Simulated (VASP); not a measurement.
# GeSb2Te4: energy above the fitted minimum against volume, fitted and tested on a withheld row

System: GeSb2Te4, 1 Ge, 2 Sb and 4 Te in the cell, space group R3m. From the study “A VASP study of GeSb2Te4 (r2SCAN + rVV10): structure first, properties next”.

Method: Birch-Murnaghan fit, r2SCAN with rVV10; plane waves and PAW (VASP 6.6.1). Spin-orbit coupling is left out, and with elements this heavy it would split and shift bands near the edges, and it can change the kind of a small gap. No search among competing phases was made, and a listed structure need not be the one stable at ambient conditions. All values are for a static lattice at zero temperature.

Results; the value marked ? is withheld:

| volume (Å³/atom) | energy above the fitted minimum (eV/atom) |
| --- | --- |
| 29.349 | 0.02194 |
| 29.974 | 0.00958 |
| 30.598 | 0.00245 |
| 31.223 | ? |
| 31.847 | 0.00175 |
| 32.471 | 0.00726 |
| 33.096 | 0.01611 |

What energy above the fitted minimum should the row at volume = 31.223 Å³/atom hold? Fit a suitable law to the other rows.

**Law.** Energy against volume follows the Birch–Murnaghan form, which is a polynomial in the Eulerian strain: third order, a cubic in t = (V/31.223)^(−2/3) − 1. In symbols, E = c0 + c1 t + c2 t² + c3 t³, with energy above the fitted minimum in eV/atom.

**Fit.** Least squares on 6 rows gives c0 = 9.6920e-6, c1 = 0.0200956, c2 = 11.7469 and c3 = 3.19319.

| volume (Å³/atom) | t | computed | fit | computed − fit |
| --- | --- | --- | --- | --- |
| 29.349 | 0.042128 | 0.02194 | 0.021943 | -0.000003 |
| 29.974 | 0.02759 | 0.00958 | 0.009573 | 0.000007 |
| 30.598 | 0.013572 | 0.00245 | 0.002454 | -0.000004 |
| 31.847 | -0.013105 | 0.00175 | 0.001757 | -0.000007 |
| 32.471 | -0.02579 | 0.00726 | 0.007250 | 0.000010 |
| 33.096 | -0.038094 | 0.01611 | 0.016114 | -0.000004 |

The slope vanishes at t = -8.56e-4, so the minimum lies at V = 31.223 × (1 + t)^(−3/2) = 31.26 Å³/atom. There B = V d²E/dV² = (4/9)(1 + t)² (d²E/dt²) / V = 53.4 GPa.

**Prediction.** At volume = 31.223 Å³/atom, t = 0, so the law predicts 0.000010 eV/atom. The computed value is 0.00001 eV/atom, within one unit of its last digit of the prediction. The row lies between fitted rows, so this is an interpolation. The miss is of the size of the rounding of the printed values.

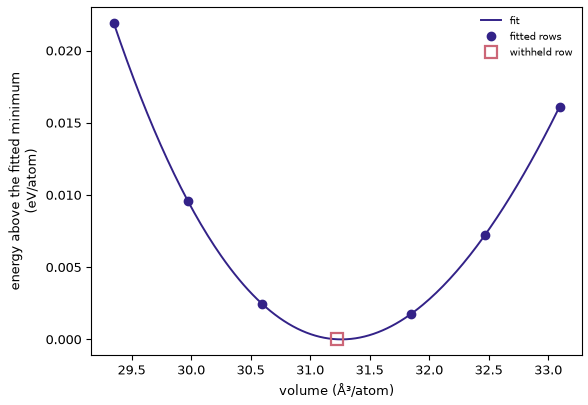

The rows, the fitted law and the withheld row.

Measured cost of this study's runs, whether or not they are used above (VASP, r2SCAN+rVV10, GeSb2Te4, 7 atoms, cutoff 410 eV), all on 4 MPI ranks of Intel Xeon 6975P-C (Granite Rapids), shared host:

| run | k-mesh | runs | wall time |
| --- | --- | --- | --- |
| cell relaxation | 6×6×6 | 2 | 2.5 to 45 min each |
| SCF | 6×6×6 | 8 | 1.7 to 3.8 min each |
| SCF and bands | 6×6×6 | 1 | 5.4 min |
| SCF and DOS | 9×9×9 | 1 | 4.8 min |
| SCF and optical response | 9×9×9 | 1 | 9.1 min |

[Hosts, paths, dates, database ids (printed as entryN), source tags and the programs' standing remarks are cut or masked in the printed files.]

[A measured line is paired with the nearest computed mode of its activity, which favours agreement.]

[In band tables of VASP the shares of atoms and orbitals are scaled to a sum of 1 inside the atoms' spheres.]
